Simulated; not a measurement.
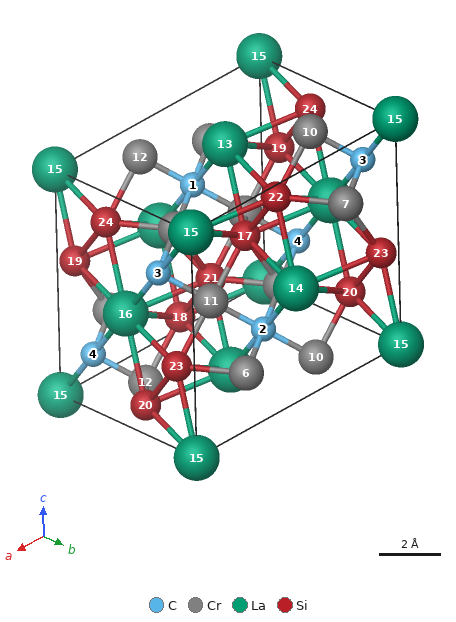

Fig. 1: The input geometry (ball-and-stick view of the cell of the calculation, seen at an oblique angle; atoms are numbered from 1 in the order of the input). An atom can appear more than once, as a periodic image.

## LaCr$_{2}$Si$_{2}$C: single-point calculation

LaCr$_{2}$Si$_{2}$C (P4/mmm, 24 atoms in the cell), computed with DFT, PBEsol, plane waves, PAW, no spin polarisation.

The structure derives from a Materials Project entry. Figures and captions count atoms from 1; the log counts them from 0 in places.

Log
```
Engine: dft, x86_64-unknown-linux-gnu
Pseudopotentials: kind: paw
Pseudopotential: C, paw, valence charge 4, recommended cutoff 420 eV (normal), C.paw
Pseudopotential: Cr, paw, valence charge 14, recommended cutoff 420 eV (normal), Cr.paw
Pseudopotential: La, paw, valence charge 11, recommended cutoff 420 eV (normal), La.paw
Pseudopotential: Si, paw, valence charge 4, recommended cutoff 420 eV (normal), Si.paw
Functional definition: PBEsol
  exchange = pbesol_x
  correlation = pbesol_c
Crystal: 24 atoms, lattice volume = 338.888 Å³
Basis set: ecut = 420 eV, 6605 PW (Γ), exchange–correlation on 120×120×120 points (8 copies of the dense FFT grid, shifted against one another)
Bands: 126, of which v1, the nominal top of the filled ones, is band 102 counted from 1 (101 counted from 0)
Symmetry: 64 space group operations
Space group: P4/mmm (ITA 123), of the structure as read, at distance tolerance 7.0e-5 Å
k-points: 11 of 64
Non-local potential: C, projectors of the file, l = 0: 2, l = 1: 2, l = 2: 1
Non-local potential: Cr, projectors of the file, l = 0: 3, l = 1: 2, l = 2: 3, l = 3: 1
Non-local potential: La, projectors of the file, l = 0: 3, l = 1: 2, l = 2: 2, l = 3: 3
Non-local potential: Si, projectors of the file, l = 0: 2, l = 1: 2, l = 2: 2
PAW form: soft (Blöchl's): semilocal exchange-correlation on the pseudo side does not see the compensation charge
PAW frozen core: C, regenerated for the run's functional, and the local potential with it (the file was generated under x = pbe(κ = 0.804, μ = 0.2195149727645171), c = pbe(β = 0.06672455060314922))
PAW frozen core: Cr, regenerated for the run's functional, and the local potential with it (the file was generated under x = pbe(κ = 0.804, μ = 0.2195149727645171), c = pbe(β = 0.06672455060314922))
PAW frozen core: La, regenerated for the run's functional, and the local potential with it (the file was generated under x = pbe(κ = 0.804, μ = 0.2195149727645171), c = pbe(β = 0.06672455060314922))
PAW frozen core: Si, regenerated for the run's functional, and the local potential with it (the file was generated under x = pbe(κ = 0.804, μ = 0.2195149727645171), c = pbe(β = 0.06672455060314922))
PAW one-centre angular grid: C, 110 points (default); XC on 64 Gauss nodes
PAW one-centre angular grid: Cr, 590 points (default); XC on 64 Gauss nodes
PAW one-centre angular grid: La, 590 points (default); XC on 64 Gauss nodes
PAW one-centre angular grid: Si, 110 points (default); XC on 64 Gauss nodes
Initial density: superposition of atomic densities (neutral atoms: chi_scale 0, normalization atom), corrected by the library's trained network
Initial wavefunctions: pseudopotential atomic-orbital guess
Functional: x = pbesol(κ = 0.804, μ = 0.12345679012345678), c = pbesol(β = 0.046)
SCF iter   1: F=—  HF=-57409.277331 eV  |F-HF|=—  |Δ(HF+E_count)|=         —  Δρ=9.81e-3  dr2=3.95e-1  ethr=1.77e-3  ⟨swp⟩=6.5  Hψ=5511  notcnv=0  defer=5
preconditioner: auto → Kerker (q_TF=auto, 2.507 Å⁻¹)  [metal: Δε(μ)=0.023 eV  Ē_g=7.502 eV  σ=0.050 eV  W_gap=0.24  n_scr=96 (ndim 8)  ℏωp=23.2 eV  f_vac=0.000  D(μ)=22.79/eV (n_scr^D=256)]
SCF iter   2: F=—  HF=-57409.225176 eV  |F-HF|=—  |Δ(HF+E_count)|=   5.22e-2  Δρ=3.12e-3  dr2=4.27e-2  ethr=1.94e-4  ⟨swp⟩=2.5  Hψ=2836  notcnv=0  defer=165
SCF iter   3: F=—  HF=-57409.219509 eV  |F-HF|=—  |Δ(HF+E_count)|=   5.67e-3  Δρ=8.12e-4  dr2=2.56e-3  ethr=2.09e-5  ⟨swp⟩=2.0  Hψ=1670  notcnv=0  defer=165
SCF iter   4: F=—  HF=-57409.219059 eV  |F-HF|=—  |Δ(HF+E_count)|=   4.50e-4  Δρ=1.63e-4  dr2=1.33e-4  ethr=1.25e-6  ⟨swp⟩=2.0  Hψ=1795  notcnv=0  defer=165
SCF iter   5: F=—  HF=-57409.219004 eV  |F-HF|=—  |Δ(HF+E_count)|=   5.45e-5  Δρ=4.19e-5  dr2=4.63e-6  ethr=6.53e-8  ⟨swp⟩=2.0  Hψ=2337  notcnv=0  defer=165
SCF iter   6: F=—  HF=-57409.218876 eV  |F-HF|=—  |Δ(HF+E_count)|=   1.29e-4  Δρ=1.70e-5  dr2=1.20e-6  ethr=2.27e-9  ⟨swp⟩=2.0  Hψ=2380  notcnv=0  defer=165
iter 7 met the thresholds in force, and the SCF goes on for the forces or the stress (scf.convergence.dr2_threshold)
SCF iter   7: F=-57409.218875 eV  HF=-57409.218875 eV  |F-HF|=2.12e-8  |Δ(HF+E_count)|=   1.91e-7  Δρ=2.45e-6  dr2=2.79e-8  ethr=4.90e-11  ⟨swp⟩=12.1  Hψ=6984  notcnv=0
SCF iter   8: F=—  HF=-57409.218875 eV  |F-HF|=—  |Δ(HF+E_count)|=  7.20e-10  Δρ=1.07e-6  dr2=4.37e-9  ethr=1.37e-11  ⟨swp⟩=2.0  Hψ=1772  notcnv=0
SCF iter   9: F=-57409.218875 eV  HF=-57409.218875 eV  |F-HF|=5.09e-11  |Δ(HF+E_count)|=  5.38e-10  Δρ=1.67e-7  dr2=8.70e-11  ethr=1.00e-12  ⟨swp⟩=3.7  Hψ=5211  notcnv=0
SCF 1 converged in 9 iterations: F = -57409.218875 eV  dr2 = 8.70e-11
  greatest PAW one-centre occupation: 1.000 electrons in one spin orbital (limit 2), on the Cr atom at site 11 (counted from 0), in its partial waves of l = 0
```

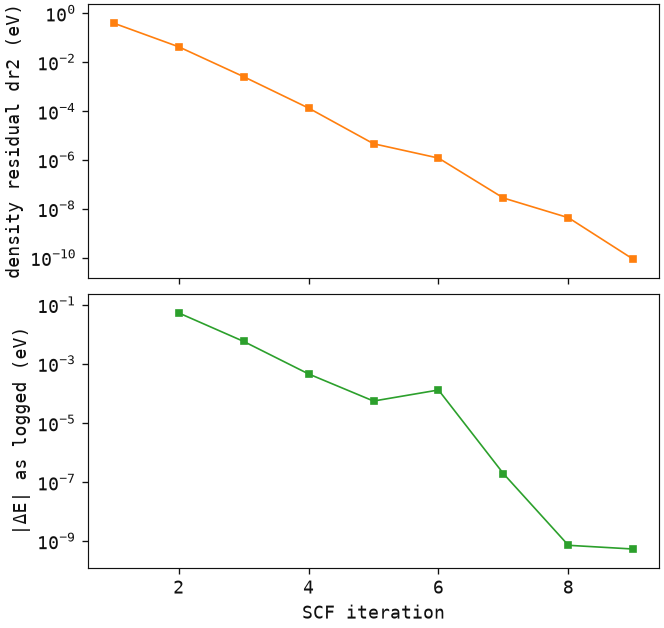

Fig. 2: Convergence of the self-consistent field: density residual dr2 and size of the energy change against the SCF iteration. The residual falls at every step.

```
SCF converged after 9 iterations
Free energy (F): -57409.218875 eV
Harris-Foulkes:  -57409.218875 eV  (|F-HF|=5.09e-11)
Internal energy: -57409.194408 eV  (E = F + TS)
E sigma→0 (E₀):  -57409.206642 eV
Entropy (-TS):   -0.024467 eV (-1.019 meV/atom)
Fermi energy:    14.357302 eV
--- Per-component energies (eV) ---
  E_band       = -1331.350215
  E_kinetic    = 4227.836079
  E_local      = -17501.497358  (includes V_loc(G=0)·N_el)
  E_nonlocal   = 1346.285694
  E_hartree    = 7734.582207
  E_xc         = -2316.215327
  E_vxc        = -2655.357623  (∫ρ·V_xc dr)
  E_paw        = -35025.146326  (= ΣΔE_a)
  E_vpaw       = -2217.784250  (= ΣTr[D̂ρ^β])
  E_aug_tail   = 0.002748  (compensation charges beyond the density's cutoff)
  E_ewald      = -15877.337046
  E_core_change = 2.294921  (= ΣΔE_core)
  E_smearing   = -0.024467  (= −TS)
  E_closure    = 0.000000  (closes the sum)
  Σ components = -57409.218875   (vs F -57409.218875, Δ=0.00e0)
--- Forces (eV/Å), atoms counted from 1 ---
  atom   1  C      0.00000000     0.00000000     0.00000000
  atom   2  C      0.00000000     0.00000000     0.00000000
  atom   3  C      0.00000000    -0.00000000     0.00000000
  atom   4  C      0.00000000    -0.00000000     0.00000000
  atom   5  Cr     0.00000000     0.00000000     0.00000000
  atom   6  Cr     0.00000000    -0.00000000     0.00000000
  atom   7  Cr     0.00000000    -0.00000000     0.00000000
  atom   8  Cr     0.00000000    -0.00000000     0.00000000
  atom   9  Cr     0.00000000     0.00000000     0.00000000
  atom  10  Cr     0.00000000     0.00000000     0.00000000
  atom  11  Cr    -0.00000000    -0.00000000     0.00000000
  atom  12  Cr     0.00000000    -0.00000000     0.00000000
  atom  13  La    -0.00000000    -0.00000000    -0.00000000
  atom  14  La    -0.00000000    -0.00000000    -0.00000000
  atom  15  La     0.00000000    -0.00000000    -0.00000000
  atom  16  La     0.00000000    -0.00000000    -0.00000000
  atom  17  Si     0.00000000    -0.00000000    -0.01112038
  atom  18  Si     0.00000000    -0.00000000    -0.01112038
  atom  19  Si     0.00000000    -0.00000000    -0.01112038
  atom  20  Si     0.00000000    -0.00000000    -0.01112038
  atom  21  Si    -0.00000000    -0.00000000     0.01112038
  atom  22  Si    -0.00000000    -0.00000000     0.01112038
  atom  23  Si    -0.00000000    -0.00000000     0.01112038
  atom  24  Si    -0.00000000    -0.00000000     0.01112038
  max |Σ_I F_I| component: 4.25e-17 eV/Å
--- Stress (GPa, compression-positive) ---
       -0.067845       0.000000      -0.000000
       -0.000000      -0.067845      -0.000000
       -0.000000      -0.000000       0.184120
  P = ⅓ Tr σ = 0.0161 GPa (0.161 kbar)
--- Band table (eV; the first three rows and the last of 11) ---
  k-point 0: bands = ["-56.9557", "-56.9449", "-56.9449", "-56.9403", "-56.9340", "-56.9296", "-56.9296", "-56.9188", "-28.7251", "-28.6631", "-28.6631", "-28.6524", "-28.6148", "-28.5715", "-28.5715", "-28.5037", "-28.4269", "-28.4208", "-28.4089", "-28.4089", "-28.4035", "-28.3967", "-28.3924", "-28.3924", "-28.3813", "-28.3636", "-28.3636", "-28.3198", "-28.2849", "-28.2800", "-28.2800", "-28.2258", "-17.2806", "-17.2476", "-17.2476", "-17.2187", "-1.6671", "-1.6671", "-1.5566", "-1.5566", "-1.5460", "-1.4931", "-1.4786", "-1.3230", "-1.1707", "-1.1071", "-1.0461", "-1.0461", "2.4835", "3.9213", "3.9213", "3.9845", "4.9840", "5.2705", "5.5233", "5.5233", "6.6604", "6.6604", "7.6670", "7.8236", "8.6917", "9.0382", "9.6642", "9.6642", "9.7207", "9.8149", "9.8149", "10.4110", "10.4757", "10.4757", "10.7403", "10.7634", "11.1830", "11.2678", "11.3274", "11.3999", "11.3999", "11.4728", "11.5243", "11.5698", "11.5698", "11.7204", "11.7204", "11.7896", "12.0100", "12.0606", "12.0606", "12.3345", "12.4225", "12.4225", "12.4739", "13.0324", "13.0324", "13.0736", "13.4587", "13.6341", "13.6918", "13.8204", "13.8204", "14.0563", "14.0563", "14.2563", "14.4124", "14.5908", "14.6112", "14.8745", "14.8808", "14.8808", "14.8833", "15.5676", "15.5869", "15.5869", "15.6281", "15.8965", "15.9798", "15.9798", "16.0930", "16.0930", "16.1004", "16.2193", "16.2193", "16.2480", "16.2890", "16.5336", "16.7653", "17.0296"]
  k-point 1: bands = ["-56.9514", "-56.9514", "-56.9430", "-56.9430", "-56.9313", "-56.9313", "-56.9231", "-56.9231", "-28.7005", "-28.7005", "-28.6606", "-28.6606", "-28.5908", "-28.5908", "-28.5312", "-28.5312", "-28.4160", "-28.4160", "-28.4067", "-28.4067", "-28.4011", "-28.4011", "-28.3941", "-28.3941", "-28.3857", "-28.3857", "-28.3439", "-28.3439", "-28.2797", "-28.2797", "-28.2470", "-28.2470", "-17.2639", "-17.2639", "-17.2335", "-17.2335", "-1.6008", "-1.6008", "-1.5435", "-1.5435", "-1.4303", "-1.4303", "-1.4202", "-1.4202", "-1.2822", "-1.2822", "-1.0879", "-1.0879", "3.1667", "3.1667", "3.8850", "3.8850", "5.3428", "5.3428", "5.4678", "5.4678", "7.0237", "7.0237", "7.0636", "7.0636", "9.0957", "9.0957", "9.8243", "9.8243", "10.0343", "10.0343", "10.2192", "10.2192", "10.4667", "10.4667", "10.6921", "10.6921", "10.9060", "10.9060", "10.9180", "10.9180", "11.3725", "11.3725", "11.6149", "11.6149", "11.7448", "11.7448", "11.7623", "11.7623", "12.0645", "12.0645", "12.2337", "12.2337", "12.4942", "12.4942", "12.7712", "12.7712", "13.3067", "13.3067", "13.5443", "13.5443", "13.6988", "13.6988", "14.0577", "14.0577", "14.3080", "14.3080", "14.5288", "14.5288", "14.7656", "14.7656", "14.8362", "14.8362", "14.9943", "14.9943", "15.4371", "15.4371", "15.6161", "15.6161", "16.0050", "16.0050", "16.0367", "16.0367", "16.0906", "16.0906", "16.3554", "16.3554", "16.5821", "16.5821", "16.6088", "16.6088"]
  k-point 2: bands = ["-56.9572", "-56.9455", "-56.9373", "-56.9372", "-56.9371", "-56.9371", "-56.9290", "-56.9173", "-28.7337", "-28.6633", "-28.6370", "-28.6365", "-28.6191", "-28.6167", "-28.5640", "-28.4939", "-28.4361", "-28.4225", "-28.4097", "-28.4006", "-28.4005", "-28.4000", "-28.4000", "-28.3919", "-28.3797", "-28.3712", "-28.3234", "-28.3182", "-28.2990", "-28.2981", "-28.2809", "-28.2185", "-17.2877", "-17.2533", "-17.2410", "-17.2124", "-1.7586", "-1.6922", "-1.6149", "-1.6128", "-1.5544", "-1.4858", "-1.4370", "-1.2863", "-1.1591", "-1.0283", "-1.0087", "-0.9450", "2.2015", "3.9707", "4.0817", "4.3060", "4.8209", "5.1587", "5.4283", "5.4785", "6.5995", "6.6298", "8.0554", "8.4761", "8.6771", "8.7661", "8.8461", "9.4300", "9.6205", "9.8069", "10.0344", "10.1420", "10.1867", "10.7832", "10.9295", "11.1074", "11.3202", "11.3458", "11.3876", "11.4138", "11.4361", "11.5410", "11.6112", "11.6306", "11.6375", "11.7854", "11.8890", "11.9131", "11.9419", "11.9470", "12.0492", "12.1300", "12.1483", "12.3376", "12.4158", "12.4275", "12.9058", "13.5189", "13.5257", "13.5982", "13.6402", "13.7167", "13.8499", "13.8607", "14.0804", "14.2155", "14.3329", "14.5850", "14.6796", "14.8117", "14.8568", "15.0460", "15.2849", "15.4104", "15.5909", "15.9178", "15.9207", "15.9754", "15.9822", "16.0049", "16.0349", "16.1131", "16.1519", "16.1653", "16.1813", "16.3997", "16.4501", "16.5440", "16.7747", "16.8087"]
  k-point 10: bands = ["-56.9589", "-56.9373", "-56.9373", "-56.9372", "-56.9372", "-56.9371", "-56.9371", "-56.9156", "-28.7435", "-28.6404", "-28.6404", "-28.6150", "-28.6150", "-28.6123", "-28.6123", "-28.4840", "-28.4453", "-28.4246", "-28.4006", "-28.4006", "-28.4005", "-28.4005", "-28.4000", "-28.4000", "-28.3781", "-28.3289", "-28.3289", "-28.3228", "-28.3228", "-28.2942", "-28.2942", "-28.2098", "-17.2909", "-17.2483", "-17.2483", "-17.2066", "-1.8254", "-1.8254", "-1.7737", "-1.5494", "-1.5494", "-1.3931", "-1.3838", "-1.3838", "-1.0237", "-1.0237", "-0.9311", "-0.9311", "3.0262", "3.4040", "3.4040", "4.9950", "5.1460", "5.2628", "5.2628", "5.4586", "6.1548", "6.9453", "7.6350", "7.6350", "8.0572", "8.0572", "9.6638", "9.7224", "9.7224", "9.9489", "9.9489", "10.5836", "10.5836", "10.8295", "10.9290", "10.9290", "11.1365", "11.1365", "11.1615", "11.1615", "11.2292", "11.2292", "11.4305", "11.4305", "11.5796", "11.6027", "11.6027", "11.9581", "12.0291", "12.2126", "12.2126", "12.8700", "12.8700", "13.1351", "13.2149", "13.2149", "13.3956", "13.3956", "13.4194", "13.4194", "13.6691", "13.6691", "14.2798", "14.2798", "14.3034", "14.3281", "14.3281", "14.3769", "14.3769", "14.5430", "14.7716", "14.7716", "14.8478", "15.0144", "15.3115", "15.7464", "15.7722", "15.7722", "15.8248", "15.8248", "16.0673", "16.1462", "16.1462", "16.2835", "16.2835", "16.4326", "16.4326", "16.7581", "16.7581", "16.7781"]
```

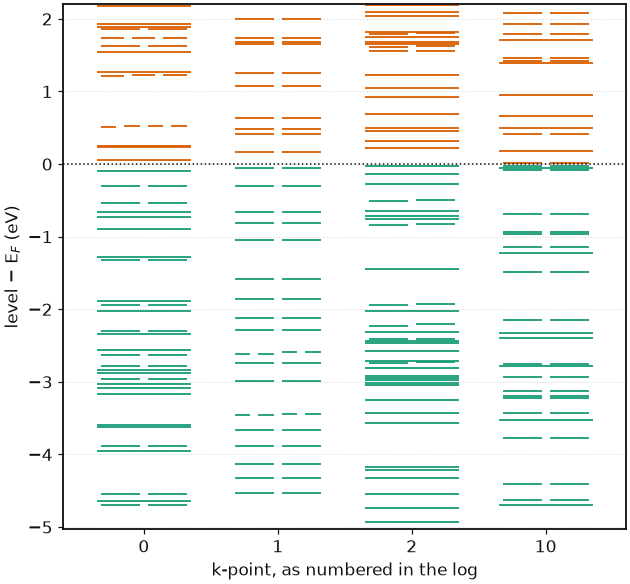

Fig. 3: Kohn–Sham levels near the Fermi level (dotted) at the few k-points that the log prints; levels within 0.02 eV of each other stand side by side. The system is metallic on the full mesh.

This output came from the following input.

Input file
```yaml
crystal:
  lattice:
    - [3.9682462214, 3.9682462214, -5.3802073581]
    - [-3.9682462214, 3.9682462214, 5.3802073581]
    - [3.9682462214, -3.9682462214, 5.3802073581]
  atoms:
    - { symbol: C, position: [0.5, 0.25, 0.75] }
    - { symbol: C, position: [0.5, 0.75, 0.25] }
    - { symbol: C, position: [0.0, 0.75, 0.75] }
    - { symbol: C, position: [0.0, 0.25, 0.25] }
    - { symbol: Cr, position: [0.75, 0.5, 0.75] }
    - { symbol: Cr, position: [0.75, 0.0, 0.25] }
    - { symbol: Cr, position: [0.25, 0.0, 0.75] }
    - { symbol: Cr, position: [0.25, 0.5, 0.25] }
    - { symbol: Cr, position: [0.25, 0.25, 0.5] }
    - { symbol: Cr, position: [0.25, 0.75, 0.0] }
    - { symbol: Cr, position: [0.75, 0.75, 0.5] }
    - { symbol: Cr, position: [0.75, 0.25, 0.0] }
    - { symbol: La, position: [0.5, 0.5, 0.0] }
    - { symbol: La, position: [0.5, 0.0, 0.5] }
    - { symbol: La, position: [0.0, 0.0, 0.0] }
    - { symbol: La, position: [0.0, 0.5, 0.5] }
    - { symbol: Si, position: [0.5, 0.6308338538, 0.6308338538] }
    - { symbol: Si, position: [0.5, 0.1308338538, 0.1308338538] }
    - { symbol: Si, position: [0.0, 0.1308338538, 0.6308338538] }
    - { symbol: Si, position: [0.0, 0.6308338538, 0.1308338538] }
    - { symbol: Si, position: [0.5, 0.3691661462, 0.3691661462] }
    - { symbol: Si, position: [0.5, 0.8691661462, 0.8691661462] }
    - { symbol: Si, position: [0.0, 0.8691661462, 0.3691661462] }
    - { symbol: Si, position: [0.0, 0.3691661462, 0.8691661462] }
basis:
  ecutwfc: 420
  xc_grid: 2
kpoints:
  mp_grid: { grid: [4, 4, 4], shift: [0.5, 0.5, 0.5] }
hamiltonian:
  xc: pbesol
scf:
  occupations: { method: gaussian, width: 0.05 }
output:
  forces: true
  eigenvalues: true
  stress: true
accuracy: high
```

Launched with:
```bash
dft run input.yaml --threads 8 --pin off --max-ram 14336MiB --backend cpu --events-out ev --progress --plain --runs-dir out
```

Results in brief

| quantity | value |
| --- | --- |
| outcome | converged |
| space group (tolerance 0.01 Å) | P4/mmm (123) |
| electrons treated | 204 |
| free energy | −57409.2189 eV |
| Fermi energy | 14.357 eV |
| gap on the k-point mesh | none (metallic) |
| pressure | 0.02 GPa |
| largest force (length of the vector) | 0.011 eV/Å |
| hardware | 8 threads of AMD EPYC (Zen 5), 32 GiB of memory available, shared host |
| wall time | 2.1 s (CPU time 15 s) |
| peak memory | 2.4 GiB |

Notes

Settings chosen away from the usual ones: accuracy set to high. The run has no spin polarisation, so a magnetic state may lie lower.
